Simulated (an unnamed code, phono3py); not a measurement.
# KCl (Sylvite, Fm-3m): lattice thermal conductivity, part 3 of 4

How well does the lattice of KCl (Sylvite) conduct heat?

Measurements to reproduce:
- thermal conductivity 7.1 W/m/K near room temperature (given in “Combining the AFLOW GIBBS and Elastic Libraries to efficiently and robustly screen thermo-mechanical properties of solids”, 2017, arXiv:1611.05714)
- thermal conductivity 7.1 W/m/K near room temperature (given in “Predicting the lattice thermal conductivity of solids by solving the Boltzmann transport equation: AFLOW - AAPL an automated, accurate and efficient framework”, 2017, arXiv:1611.05481)

unnamed code; DFT LDA, scalar-relativistic, plane waves, PAW.

So far. Step 2 (Probe on a coarse mesh): The start is under -2.0 GPa at this level and looks like an insulator or semiconductor on this mesh. Step 5 (Tight relaxation): The residual pressure is -0.0094 GPa, small enough for phonons. The relaxed cell has a = 6.077 Å (conventional setting).

## 6. Third-order constants and the Boltzmann equation

Pairs of atoms inside the cutoff are displaced in a supercell, the forces give the cubic constants, and these give the three-phonon rates of the Boltzmann equation.

input.yaml reads:

```yaml
crystal:
  lattice:
    - [0.0, 3.0385033763, 3.0385033763]
    - [3.0385033763, 0.0, 3.0385033763]
    - [3.0385033763, 3.0385033763, 0.0]
  atoms:
    - { symbol: K, position: [0.0, 0.0, 0.0] }
    - { symbol: Cl, position: [0.5, 0.5, 0.5] }
kpoints:
  mp_grid: { grid: [6, 6, 6] }
hamiltonian:
  xc: lda
scf:
  occupations: { method: fixed }
output:
  eigenvalues: true
phonons:
  method: fd
  dielectric: true
  qmesh: [6, 6, 6]
  temperatures: { t_max: 1000, t_step: 50 }
  qpath:
    path:
      - [[0.0, 0.0, 0.0], [0.5, 0.0, 0.5], [0.625, 0.25, 0.625]]
      - [[0.375, 0.375, 0.75], [0.0, 0.0, 0.0], [0.5, 0.5, 0.5], [0.5, 0.25, 0.75], [0.5, 0.0, 0.5]]
    npoints: 10
  third_order: { supercell: [3, 3, 3], pair_cutoff: 4.447 }
  lattice_thermal_conductivity:
    qmesh: [17, 17, 17]
    temperatures: [100.0, 150.0, 200.0, 300.0, 400.0, 500.0, 600.0, 800.0]
    isotope_mass_variance:
      - { species: Cl, variance: 0.0005827 }
      - { species: K, variance: 0.000164 }
```

Run with:

```console
$ dft run input.yaml --threads 4 --pin off --max-ram 16384MiB --backend cpu --events-out ev --progress --plain --runs-dir out
```

Numbers of over 12 decimals in the logs are rounded to 6 here.

The program printed:

```text
Warning: phonons.dielectric: true without phonons.rigid_motions: the static dielectric tensor ε⁰ will be withheld (ε∞, Z* and the rows of modes are given); for a crystal or a slab, whose only rigid motions are the translations, set phonons.rigid_motions: translations
[...]
Crystal: 12 atoms, lattice volume = 336.636 Å³
Basis set: ecut = 420 eV, 6541 PW (Γ), FFT grids on a1, −a1+a2+a3, −a1+a3
Bands: 60, of which v1, the nominal top of the filled ones, is band 48 counted from 1 (47 counted from 0)
Symmetry: 24 space group operations
k-points: 16 of 36
[...]
SCF iter   1: F=—  HF=-15265.751463 eV  |F-HF|=—  |Δ(HF+E_count)|=         —  Δρ=6.18e-8  dr2=6.96e-12  ethr=1.00e-12  ⟨swp⟩=3.0  Hψ=2441  notcnv=0
[...]
SCF iter   2: F=-15265.751463 eV  HF=-15265.751463 eV  |F-HF|=5.46e-12  |Δ(HF+E_count)|=  5.46e-12  Δρ=3.50e-8  dr2=2.57e-12  ethr=1.00e-12  ⟨swp⟩=2.2  Hψ=1814  notcnv=0
SCF 1 converged in 2 iterations: F = -15265.751463 eV  dr2 = 2.57e-12
[...]
Crystal: 2 atoms, lattice volume = 56.106 Å³
Basis set: ecut = 420 eV, 1067 PW (Γ), exchange–correlation on 60×60×60 points (8 copies of the dense FFT grid, shifted against one another)
Bands: 12, of which v1, the nominal top of the filled ones, is band 8 counted from 1 (7 counted from 0)
Symmetry: 48 space group operations
k-points: 30 of 216 (irreducible under 8 space group operations, time reversal used)
[...]
SCF iter   3: F=-2544.291911 eV  HF=-2544.291911 eV  |F-HF|=7.09e-11  |Δ(HF+E_count)|=  1.36e-10  Δρ=4.59e-7  dr2=9.23e-11  ethr=1.00e-12  ⟨swp⟩=4.1  Hψ=1769  notcnv=0
SCF 2 converged in 3 iterations: F = -2544.291911 eV  dr2 = 9.23e-11
[...]
NSCF: frozen V_eff on 2 k-points
DFPT response loops at Γ: preconditioner auto → none (the input reference at scf.mixing.eps_inf says where Resta's filter doesn't serve); β = 0.50; Broyden in place of MSR1
Symmetry: 2 space group operations
k-points: 16 of 36 (time reversal used)
[...]
SCF iter   6: F=-15265.751455 eV  HF=-15265.751455 eV  |F-HF|=0.00e0  |Δ(HF+E_count)|=  3.64e-11  Δρ=3.56e-8  dr2=5.40e-12  ethr=1.00e-12  ⟨swp⟩=4.0  Hψ=4059  notcnv=0
SCF 3 converged in 6 iterations: F = -15265.751455 eV  dr2 = 5.40e-12
[...]
Symmetry: 1 space group operations
k-points: 20 of 36 (time reversal used)
[...]
SCF iter   7: F=-15265.751455 eV  HF=-15265.751455 eV  |F-HF|=1.82e-12  |Δ(HF+E_count)|=  5.46e-12  Δρ=1.44e-8  dr2=7.11e-13  ethr=1.00e-12  ⟨swp⟩=5.0  Hψ=4520  notcnv=0
SCF 4 converged in 7 iterations: F = -15265.751455 eV  dr2 = 7.11e-13
[...]
SCF iter   6: F=-15265.751455 eV  HF=-15265.751455 eV  |F-HF|=3.64e-12  |Δ(HF+E_count)|=  1.46e-11  Δρ=2.24e-8  dr2=2.08e-12  ethr=1.00e-12  ⟨swp⟩=5.0  Hψ=3976  notcnv=0
SCF 5 converged in 6 iterations: F = -15265.751455 eV  dr2 = 2.08e-12
[...]
SCF iter   3: F=-15265.751455 eV  HF=-15265.751455 eV  |F-HF|=0.00e0  |Δ(HF+E_count)|=    0.00e0  Δρ=3.10e-8  dr2=1.27e-12  ethr=1.00e-12  ⟨swp⟩=5.0  Hψ=3567  notcnv=0
SCF 6 converged in 3 iterations: F = -15265.751455 eV  dr2 = 1.27e-12
[...]
SCF iter   6: F=-15265.751456 eV  HF=-15265.751456 eV  |F-HF|=0.00e0  |Δ(HF+E_count)|=  3.64e-12  Δρ=2.10e-8  dr2=1.52e-12  ethr=1.00e-12  ⟨swp⟩=5.0  Hψ=4899  notcnv=0
SCF 7 converged in 6 iterations: F = -15265.751456 eV  dr2 = 1.52e-12
[...]
SCF iter   3: F=-15265.751456 eV  HF=-15265.751456 eV  |F-HF|=0.00e0  |Δ(HF+E_count)|=  1.82e-12  Δρ=2.90e-8  dr2=1.12e-12  ethr=1.00e-12  ⟨swp⟩=5.0  Hψ=4464  notcnv=0
SCF 8 converged in 3 iterations: F = -15265.751456 eV  dr2 = 1.12e-12
Basis set: ecut = 420 eV, 6577 PW (Γ), FFT grids on a1, a2, −3a1−3a2+a3
SCF iter   1: F=—  HF=-15265.751463 eV  |F-HF|=—  |Δ(HF+E_count)|=         —  Δρ=6.15e-8  dr2=6.84e-12  ethr=1.00e-12  ⟨swp⟩=3.0  Hψ=2384  notcnv=0
[...]
SCF 9 converged in 2 iterations: F = -15265.751463 eV  dr2 = 2.50e-12
[...]
SCF 10 converged in 7 iterations: F = -15265.751456 eV  dr2 = 7.25e-13
[...]
SCF 11 converged in 6 iterations: F = -15265.751456 eV  dr2 = 2.00e-12
Basis set: ecut = 420 eV, 6593 PW (Γ), FFT grids on a1, a1+a2, 2a1+a3
k-points: 15 of 36
[...]
SCF 12 converged in 2 iterations: F = -15265.751463 eV  dr2 = 4.07e-12
[...]
SCF 13 converged in 7 iterations: F = -15265.751456 eV  dr2 = 6.97e-13
[...]
k-points: 15 of 36 (time reversal used)
[...]
SCF 14 converged in 6 iterations: F = -15265.751456 eV  dr2 = 5.28e-12
[...]
SCF 15 converged in 6 iterations: F = -15265.751456 eV  dr2 = 1.69e-12
[...]
SCF 16 converged in 3 iterations: F = -15265.751456 eV  dr2 = 1.19e-12
[...]
SCF 17 converged in 6 iterations: F = -15265.751456 eV  dr2 = 1.90e-12
Basis set: ecut = 420 eV, 6575 PW (Γ), FFT grids on a1, 2a1+a2−a3, −a1+a3
k-points: 13 of 36
[...]
SCF 18 converged in 2 iterations: F = -15265.751463 eV  dr2 = 2.58e-12
k-points: 13 of 36 (time reversal used)
[...]
SCF 19 converged in 7 iterations: F = -15265.751455 eV  dr2 = 6.57e-13
[...]
SCF 20 converged in 7 iterations: F = -15265.751456 eV  dr2 = 6.65e-13
[...]
SCF 21 converged in 6 iterations: F = -15265.751456 eV  dr2 = 2.33e-12
[...]
SCF 22 converged in 6 iterations: F = -15265.751457 eV  dr2 = 1.66e-12
Basis set: ecut = 420 eV, 6525 PW (Γ), FFT grids on a1, a2, −a1+a2+a3
[...]
SCF 23 converged in 2 iterations: F = -15265.751463 eV  dr2 = 2.56e-12
[...]
SCF 24 converged in 7 iterations: F = -15265.751455 eV  dr2 = 6.09e-13
[...]
SCF 25 converged in 7 iterations: F = -15265.751456 eV  dr2 = 8.38e-13
[...]
SCF 26 converged in 6 iterations: F = -15265.751456 eV  dr2 = 2.37e-12
[...]
SCF 94 converged in 7 iterations: F = -68695.878939 eV  dr2 = 9.29e-11
[...]
SCF iter   6: F=-68695.879451 eV  HF=-68695.879451 eV  |F-HF|=2.91e-10  |Δ(HF+E_count)|=   3.78e-9  Δρ=1.77e-7  dr2=6.03e-10  ethr=1.00e-12  ⟨swp⟩=2.4  Hψ=7412  notcnv=0
SCF 95 converged in 6 iterations: F = -68695.879451 eV  dr2 = 6.03e-10
[...]
SCF iter   6: F=-68695.879435 eV  HF=-68695.879435 eV  |F-HF|=2.18e-10  |Δ(HF+E_count)|=   1.22e-9  Δρ=1.75e-7  dr2=5.75e-10  ethr=1.00e-12  ⟨swp⟩=2.0  Hψ=7240  notcnv=0
SCF 96 converged in 6 iterations: F = -68695.879435 eV  dr2 = 5.75e-10
[...]
SCF iter   6: F=-68695.879435 eV  HF=-68695.879435 eV  |F-HF|=2.47e-10  |Δ(HF+E_count)|=   1.34e-9  Δρ=1.74e-7  dr2=5.68e-10  ethr=1.00e-12  ⟨swp⟩=2.1  Hψ=7369  notcnv=0
SCF 97 converged in 6 iterations: F = -68695.879435 eV  dr2 = 5.68e-10
[...]
SCF iter   6: F=-68695.879517 eV  HF=-68695.879517 eV  |F-HF|=2.91e-10  |Δ(HF+E_count)|=   3.09e-9  Δρ=1.70e-7  dr2=5.25e-10  ethr=1.00e-12  ⟨swp⟩=2.1  Hψ=7251  notcnv=0
SCF 98 converged in 6 iterations: F = -68695.879517 eV  dr2 = 5.25e-10
[...]
SCF iter   6: F=-68695.879515 eV  HF=-68695.879515 eV  |F-HF|=3.20e-10  |Δ(HF+E_count)|=   4.64e-9  Δρ=1.75e-7  dr2=5.59e-10  ethr=1.00e-12  ⟨swp⟩=2.2  Hψ=7401  notcnv=0
SCF 99 converged in 6 iterations: F = -68695.879515 eV  dr2 = 5.59e-10
[...]
SCF iter   6: F=-68695.879500 eV  HF=-68695.879500 eV  |F-HF|=2.76e-10  |Δ(HF+E_count)|=   1.43e-9  Δρ=1.70e-7  dr2=5.21e-10  ethr=1.00e-12  ⟨swp⟩=2.2  Hψ=7268  notcnv=0
SCF 100 converged in 6 iterations: F = -68695.879500 eV  dr2 = 5.21e-10
SCF converged after 2 iterations
Free energy (F): -15265.751463 eV
[...]
Internal energy: -15265.751463 eV  (E = F + TS)
E sigma→0 (E₀):  -15265.751463 eV
Fermi energy:    1.340223 eV
[...]
--- Band table (eV; the first three rows and the last of 16) ---
  k-point 0: bands = [... 44 lower, 1.0866, 1.3402, 1.3402, 1.3402, 6.4507, 7.3821, 8.3840, 8.3840, ... 8 higher]
  k-point 1: bands = [... 44 lower, 1.1306, 1.1452, 1.2554, 1.2554, 7.3043, 7.7430, 8.0191, 8.3840, ... 8 higher]
  k-point 2: bands = [... 44 lower, 1.2210, 1.2210, 1.2210, 1.2210, 7.1692, 7.1692, 7.8932, 7.8932, ... 8 higher]
  k-point 15: bands = [... 44 lower, 0.9428, 0.9428, 0.9796, 0.9796, 8.2358, 8.2358, 8.5264, 8.5264, ... 8 higher]
--- Phonons: 38 displaced members + 10 references (amplitude of the first 0.0025 Å, Σ member SCF iterations 221) ---
  ASR residual: 5.313e-4 → 0.000e0 eV/Å²; symmetrization residual: 1.401e-4 eV/Å²
  largest component of a force at the reference: 8.8e-24 eV/Å
  ASR residual per site (eV/Å²): 5.31e-4 1.30e-4
  Γ frequencies (cm⁻¹): 0.00 0.00 0.00 161.23 161.23 161.23
  Unit cell's response to a homogeneous field, on a k mesh of 6×6×6: 1 representative field direction (Σ response iterations 7)
  ε∞ (high-frequency dielectric tensor):
        2.508022    -0.000000    -0.000000
        0.000000     2.508022    -0.000000
        0.000000    -0.000000     2.508022
  ε⁰ (static dielectric tensor): not given — the deck does not say what the cell's rigid motions are, and on a molecule in a box or a wire the rigid rotations would enter the sum over the modes at Γ. For a crystal or a slab, whose only rigid motions are the translations, set phonons.rigid_motions: translations.
  Born effective charges Z* (e; rows j = field, columns β = displacement):
    site 0:
         1.10917    0.00000   -0.00000
        -0.00000    1.10917   -0.00000
        -0.00000   -0.00000    1.10917
    site 1:
        -1.10917   -0.00000    0.00000
         0.00000   -1.10917    0.00000
         0.00000    0.00000   -1.10917
  Z* charge neutrality: 3.968e-5 e pre-enforcement
  k-mesh period / interband length: 25.8 Å / 1.24 Å = 20.88 at k = (0.0000, 0.0000, 0.0000), direct gap 5.110 eV — 14 or more, which is no proof of convergence
  optical modes at Γ without the LO–TO term, one row a degenerate level:
      ω (cm⁻¹)  modes    IR ((D/Å)²/amu)
        161.23      3             4.5798
  optical modes at Γ + LO–TO along q̂ = [1.0000, 0.0000, 0.0000]:
      ω (cm⁻¹)  modes    IR ((D/Å)²/amu)
        161.23      2             3.0532
        221.66      1             1.5266
  optical modes at Γ + LO–TO along q̂ = [0.0000, 1.0000, 0.0000]:
      ω (cm⁻¹)  modes    IR ((D/Å)²/amu)
        161.23      2             3.0532
        221.66      1             1.5266
  optical modes at Γ + LO–TO along q̂ = [0.0000, 0.0000, 1.0000]:
      ω (cm⁻¹)  modes    IR ((D/Å)²/amu)
        161.23      2             3.0532
        221.66      1             1.5266
--- Phonons (by wavevector): 16 wavevectors in 10 supercells ---
  supercell 1 (6 cells, vectors [1, 0, 0], [0, 3, -3], [0, 0, 2] in multiples of the cell's): 6 displaced members by 0.0025 Å; free energy -15265.751463 eV; taken off its force constants: by the sum rule 9.6e-5, by the symmetrisation 6.2e-5 eV/Å²
  symmetry images taken by strict's conditions (phonons.symmetry_images: auto; settled by no image being taken that strict refuses)
[...]
symmetry images taken by loose's conditions (phonons.symmetry_images: auto; settled by the asymmetry read); asymmetry of the core-correction force 6.5e-8 eV/Å at the most on a site, 4.6e-7 eV/Å summed over every site of the supercell
[...]
q = [0.0000, 0.0000, 0.0000] (star 1, supercell 1; hermiticity 8.77e-17, symmetrization 3.57e-6): -0.00 0.00 0.00 161.23 161.23 161.23
[...]
joined force constants: q→R imaginary residual 1.51e-18
  density of states and harmonic sums: on the 18×18×18 q-mesh, interpolated from the force constants of a 6×6×6 supercell (with the dipole–dipole term)
  largest difference from the sums on the solved wave vectors: F 4.34e-3 eV, S 5.49e-6 and C_V 1.15e-6 eV/K
  zero-point energy: 0.047168 eV/cell   skipped modes (ω ≤ 0): 3   left out of the sums: 8.57e-5 of the cell's modes: C_V's classical limit lies that fraction below 3 k_B per atom; for a crystal, a wire or a layer, F and S can be off by more, and a phonons.interpolated_qmesh denser along its periods is the remedy for the sampling
--- Third-order force constants: 50 member SCFs in a 3×3×3 supercell (pair cutoff 4.447 Å, amplitude 0.03 Å, SCF threshold 1.00e-9 eV, Σ member SCF iterations 330) ---
[...]
sum-rule residual: 3.856e-2 → 4.660e-16 eV/Å³; symmetrization residual: 3.248e-3 eV/Å³; largest sum-rule correction relative to its orbit: 1.090e-1, on the orbit of the block of home site 1 with site 1 of cell (-1, 0, 0) and site 1 of cell (-1, 0, 0), whose norm before the correction was 1.475e-1 eV/Å³
--- Lattice thermal conductivity: 17×17×17 mesh (165 irreducible points), tetrahedron method ---
  three-phonon and isotope scattering only; four-phonon, boundary and, in a metal, phonon-electron scattering are left out
  each conductivity is what the modes' populations carry and what the coherences between them add
  conductivity (a third of the tensor's trace), W/(m K), in the relaxation-time approximation and from the full solution:
       T (K)   relaxation time   full solution  iterations             ending  least Ritz value
      100.00           29.5568         37.6617           9          converged          5.114e-1
      150.00           20.0945         26.3220           9          converged          4.941e-1
      200.00           15.3124         20.3509           9          converged          4.843e-1
      300.00           10.4247         14.0588           9          converged          4.734e-1
      400.00            7.9297         10.7680           9          converged          4.676e-1
      500.00            6.4152          8.7428           9          converged          4.639e-1
      600.00            5.3986          7.3709           9          converged          4.614e-1
      800.00            4.1202          5.6310           9          converged          4.582e-1
```

Elapsed: 35 min, on 4 threads of Arm Neoverse V1, shared host; peak memory 7.9 GiB; 2.3 h of CPU time.

Numbers from this step:

```
Γ frequencies                              : 0, 0, 0, 161.2, 161.2, 161.2 cm⁻¹ (negative: imaginary)
lowest frequency on the path               : 0 cm⁻¹
zero-point energy                          : 0.04717 eV/cell
point group                                : m-3m
highest frequency                          : 221.7 cm⁻¹
Debye temperature from the second moment   : 247 K
κ at 300 K (relaxation time)               : 10.42 W/m/K
κ at 300 K (full solution)                 : 14.06 W/m/K
dipole term                                : run
mean free path at half of κ                : 17 nm
share of κ above the three lowest branches : 0.124
third-order blocks                         : 350
periodic aliases dropped                   : 24
largest relative sum-rule correction       : 0.1090
displaced cells, third order               : 50
```

LO-TO term included. Phonon branches along the path, in cm⁻¹:

```csv
point,branch 1,branch 2,branch 3,branch 4,branch 5,branch 6
Γ,0,0,0,161,161,222
X,57,57,105,166,166,171
U,82,95,105,154,163,169
jump to K,82,95,105,154,163,169
Γ,0,0,0,161,161,222
L,116,116,125,125,158,167
W,86,86,129,134,168,168
X,57,57,105,166,166,171
```

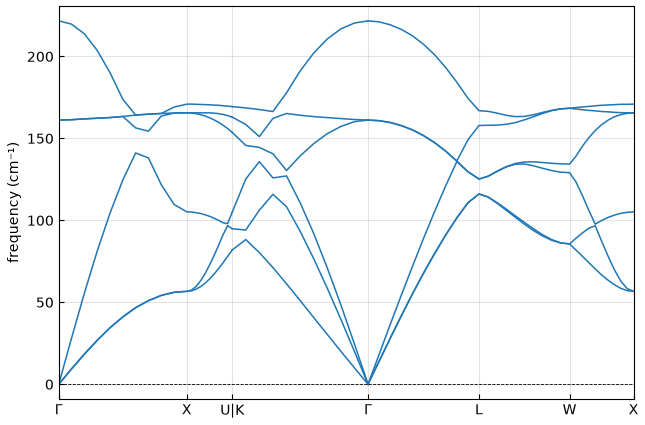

Phonon branches along the path.

W/m/K. Kappa, by row:

```csv
T (K),RTA xx,RTA yy,RTA zz,full xx,full yy,full zz,coherence part xx,coherence part yy,coherence part zz,ending,iterations,least Ritz value
100,29.56,29.56,29.56,37.66,37.66,37.66,0.04747,0.04747,0.04747,converged,9,0.511
150,20.09,20.09,20.09,26.32,26.32,26.32,0.06895,0.06895,0.06895,converged,9,0.494
200,15.31,15.31,15.31,20.35,20.35,20.35,0.08329,0.08329,0.08329,converged,9,0.484
300,10.42,10.42,10.42,14.06,14.06,14.06,0.1031,0.1031,0.1031,converged,9,0.473
400,7.93,7.93,7.93,10.77,10.77,10.77,0.118,0.118,0.118,converged,9,0.468
500,6.415,6.415,6.415,8.743,8.743,8.743,0.1303,0.1303,0.1303,converged,9,0.464
600,5.399,5.399,5.399,7.371,7.371,7.371,0.1408,0.1408,0.1408,converged,9,0.461
800,4.12,4.12,4.12,5.631,5.631,5.631,0.1573,0.1573,0.1573,converged,9,0.458
```

Lattice thermal conductivity against temperature:

```csv
temperature (K),RTA xx (W/m/K),full xx (W/m/K)
100,29.6,37.7
150,20.1,26.3
200,15.3,20.4
300,10.4,14.1
400,7.93,10.8
500,6.42,8.74
600,5.40,7.37
800,4.12,5.63
```

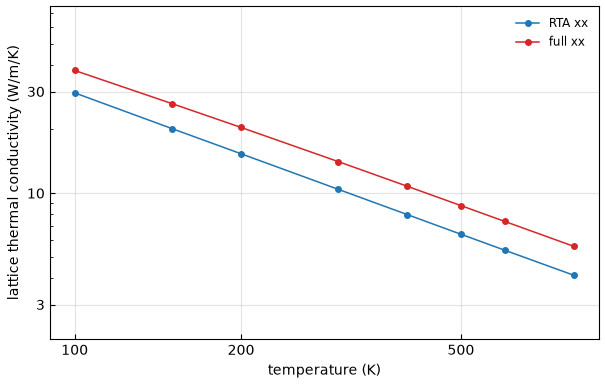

Lattice thermal conductivity, plotted against temperature.

The modes has structure finer than the step of the table below, so its rows give means over 10 cm⁻¹, whole bins alone (the curve runs from -10 to 238 cm⁻¹). Peaks (cm⁻¹: height): Cl 95.8: 0.0203, 127.0: 0.0292, 165.9: 0.0654; K 106.7: 0.0258, 165.9: 0.0684.

Phonopy on the run's constants, 17x17x17 mesh, Gaussian sigma 2.0 cm⁻¹. The modes by wavenumber; means over each step; values in 1/cm⁻¹/cell:

```csv
wavenumber (cm⁻¹),Cl,K
0,2.8e-5,3.1e-5
10,1.9e-4,2.1e-4
20,8.6e-4,9.5e-4
30,0.00181,0.00199
40,0.00358,0.00394
50,0.00657,0.00721
60,0.0118,0.0129
70,0.0137,0.0151
80,0.0153,0.0174
90,0.0166,0.0197
100,0.0176,0.0232
110,0.0139,0.0241
120,0.0167,0.0143
130,0.0238,0.0179
140,0.0259,0.0177
150,0.0305,0.0239
160,0.0487,0.0442
170,0.0354,0.0376
180,0.00622,0.00688
190,0.00449,0.00465
200,0.00332,0.00328
210,0.00226,0.00213
220,7.8e-4,7.2e-4
230,1.6e-6,1.6e-6
```

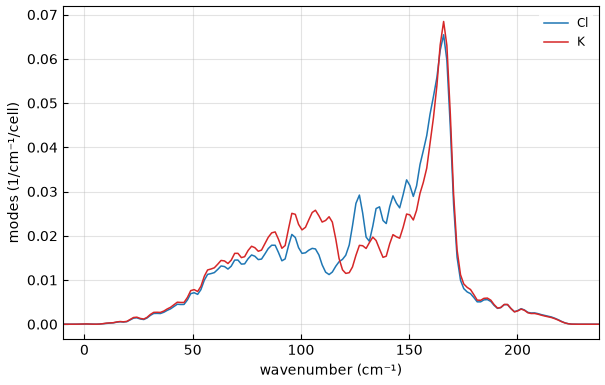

Modes, plotted against wavenumber.

Distinct triplets, nearest first. Third order norms, by row:

```csv
sites,side 1 (Å),side 2 (Å),side 3 (Å),norm of the 27 components (eV/Å³)
K-K-K,0,0,0,0
Cl-Cl-Cl,0,0,0,0
K-Cl-Cl,0,3.04,3.04,4.761
K-Cl-K,0,3.04,3.04,4.936
K-Cl-Cl,3.04,3.04,4.3,0.044
K-Cl-K,3.04,3.04,4.3,0.055
K-K-K,0,4.3,4.3,0.291
K-K-K,4.3,4.3,4.3,0.01
Cl-Cl-Cl,0,4.3,4.3,0.15
Cl-Cl-Cl,4.3,4.3,4.3,0.022
```

Born charge (rows field, columns displacement) (e), principal values of the symmetric part by kind of site:

```csv
atom,atoms with these values,low,middle,high,mean
K1,1,1.11,1.11,1.11,1.11
Cl2,1,-1.11,-1.11,-1.11,-1.11
```

In full for Cl2:

```
-1.11  0.00  0.00
 0.00 -1.11  0.00
 0.00  0.00 -1.11
```

RTA, 300 K. Kappa by branch, by row:

```csv
branch (by rank),mean frequency (THz),mean rms speed (km/s),median lifetime (ps),share of kappa
1,2.13,2.06,7.2,0.302
2,2.67,2.49,3.79,0.283
3,3.53,2.48,4.48,0.291
4,4.42,1.66,3.62,0.08
5,4.78,1.01,3.54,0.03
6,5.28,1.12,1.6,0.014
```

Table of spectral kappa at 300 K by frequency; read off at these points; values in W/m/K/THz:

```csv
frequency (THz),relaxation time (W/m/K/THz),full solution (W/m/K/THz)
0.10,0,0
0.70,1.74,1.75
1.10,1.13,1.25
1.70,2.61,3.04
2.10,3.26,3.97
2.50,3.81,4.86
2.70,2.54,3.29
2.90,3.85,5.02
3.10,2.57,3.30
3.70,2.15,3.09
4.10,1.48,2.48
4.70,1.22,2.45
5.10,0.255,0.622
5.70,0.0705,0.310
6.10,0.0204,0.147
6.70,9.2e-6,3.7e-4
```

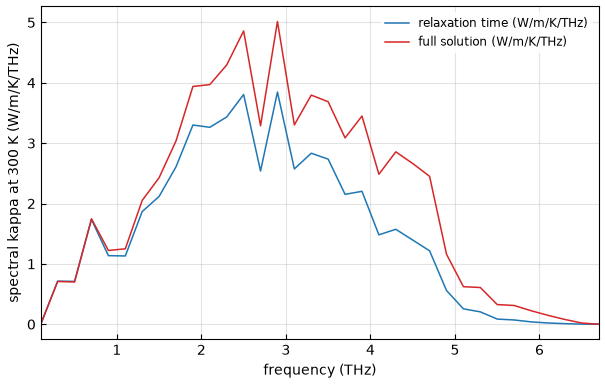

Spectral kappa at 300 K against frequency.

Relaxation-time solution. The share of κ carried by shorter paths by mean free path:

```csv
mean free path (nm),100 K,300 K,800 K
0.464,0,0,0.002
0.681,0,0,0.007
1,0,0.001,0.013
1.47,0,0.004,0.028
2.15,0,0.01,0.086
3.16,0.001,0.018,0.201
4.64,0.004,0.048,0.354
6.81,0.008,0.126,0.535
10,0.018,0.266,0.736
14.7,0.047,0.419,0.879
21.5,0.102,0.636,0.925
31.6,0.2,0.794,0.944
46.4,0.358,0.897,0.953
68.1,0.573,0.929,0.966
100,0.735,0.947,0.977
147,0.853,0.955,0.991
215,0.906,0.972,1
316,0.933,0.986,1
464,0.938,1,1
681,0.955,1,1
1000,0.97,1,1
1470,0.989,1,1
2150,1,1,1
```

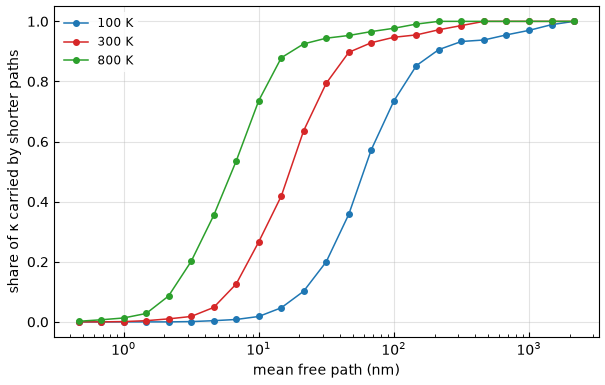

Share of κ carried by shorter paths against mean free path.

(Part 3 of 4 ends here.)

[Logs are printed without paths, hosts, clocks, repeated set-up lines and the standing remarks that a program may print on its own settings, such as how far it seeks lower states.]

[Hosts, paths, dates, database ids (printed as entryN), source tags and the programs' standing remarks are cut or masked in the printed files.]

[A step with changed settings may run another functional than the one named; its input shows which.]
